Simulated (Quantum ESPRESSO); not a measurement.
# Structure of MnFeAs

MnFeAs, tetragonal, space group P4/nmm (No. 129), with a = 3.576 Å and c = 5.860 Å. This is the relaxed structure, by PBEsol with D3(BJ) dispersion in Quantum ESPRESSO.

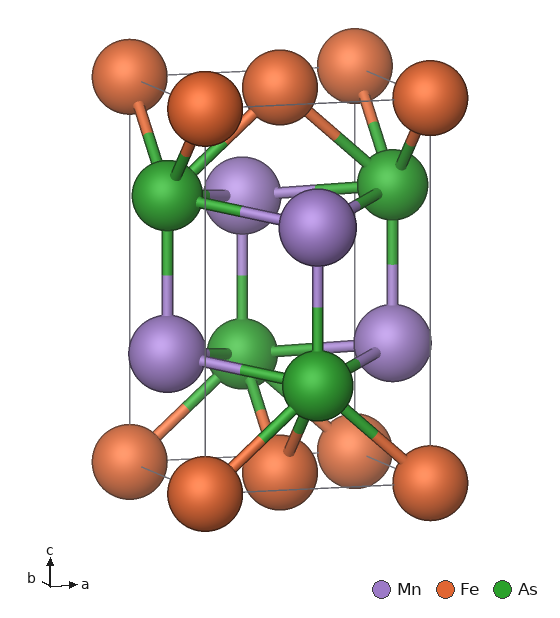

The picture shows more atoms than one cell owns: a corner is shared by eight cells, an edge by four and a face by two. That gives:

| element | place | drawn | share of each | atoms |
| --- | --- | --- | --- | --- |
| Mn | on a face | 4 | 1/2 | 2 |
| Fe | at a corner | 8 | 1/8 | 1 |
| Fe | on a face | 2 | 1/2 | 1 |
| As | on a face | 4 | 1/2 | 2 |

So the cell holds 2 Mn, 2 Fe and 2 As, which is two formula units of MnFeAs.

Its volume is 74.94 Å³ and the atoms in it weigh 371.41 u, so the density is 371.41 × 1.6605 / 74.94 = 8.23 g/cm³.

Cost of the run (Quantum ESPRESSO's pw.x, cell relaxation, PBEsol+D3(BJ), spin-polarised, MnFeAs, 6 atoms, k-mesh 6×6×4, cutoff 612.3 eV): 7 min of wall time on 8 MPI ranks of Arm Neoverse V2, shared host.

[This study's Quantum ESPRESSO runs used version 7.5.]
